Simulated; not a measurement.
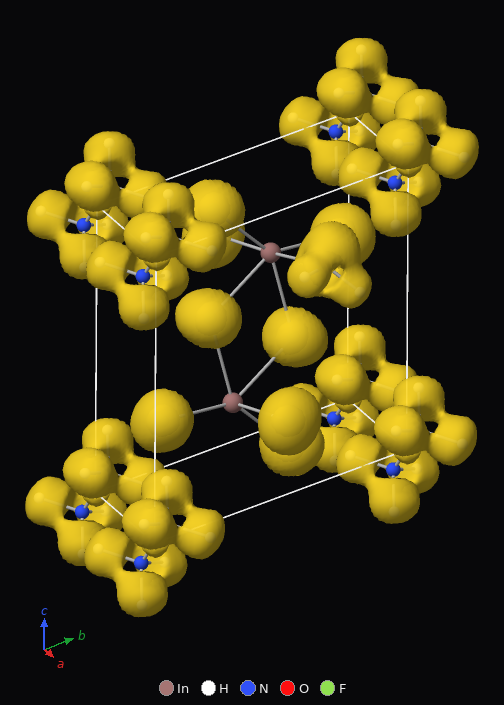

Figure. In2H8N2OF8. Isosurface of the ELF at 0.75 (yellow), seen slightly off an axis. Only the valence region is drawn (cores and ρ < 0.01 e/Å³ removed). Sticks mark near contacts.

Space group P1; not relaxed (largest force 1.7 eV/Å).

Method: DFT PBE+D3(BJ), scalar-relativistic, plane waves, PAW.

In a PAW calculation such maps are meaningful between the atoms, not at the nuclei.

> Identify the bonds, lone pairs and shells in this picture.

The surface consists of one region between bonded N–N atoms (shared pairs), eight regions wrapped around F (the valence shell of each), two joined regions spread over several atoms (H, N), in which their bonds and any lone pairs are merged and one joined region spread over several atoms (H, O), in which their bonds and any lone pairs are merged, counted in one cell of 21 atoms. Any copies at cell faces, edges or corners count once. Along the contacts the grid gives the following. O–H (1.00 Å): the ELF climbs to about 1 towards the hydrogen, as it does in any bond to H; a covalent bond by its length. N–H (1.04 Å): the ELF climbs to about 1 towards the hydrogen: an ordinary covalent bond to hydrogen.

Cost: the PBE+D3(BJ) single point behind this (21 atoms in its input) took 20 s of wall time on 4 threads of Intel Xeon, with a peak memory of 0.94 GiB. Command: `dft run input.yaml --threads 4 --pin off --max-ram 9216MiB --backend cpu --events-out ev --progress --plain --runs-dir out`. The host was shared, and the program was a development build.
